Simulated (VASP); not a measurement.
# GaSb: infrared lines

GaSb in the cubic space group F4̄3m, a = 6.215 Å. The modes were computed with PBE in VASP (10 × 10 × 10 k-points), at the computed lattice constants. Each line is drawn with a width of 10 cm⁻¹, chosen for the plot; the lines are those of transverse modes, and the longitudinal ones of polar modes lie higher.

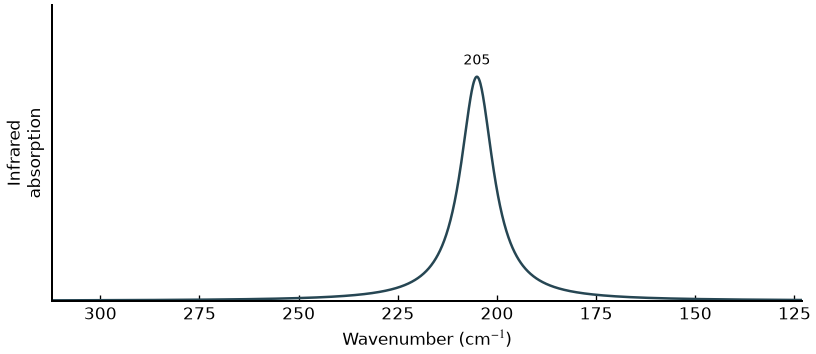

With two atoms in the primitive cell there are 3 optical modes. The two transverse ones lie at 205.1 cm⁻¹; the longitudinal one is lifted by its electric field.

Measured cost: 76 s on 8 MPI ranks of AMD EPYC 7R43 (Zen 3), shared host (VASP, DFPT phonons and dielectric response, PBE, GaSb, 2 atoms, k-mesh 10×10×10, cutoff 450 eV).
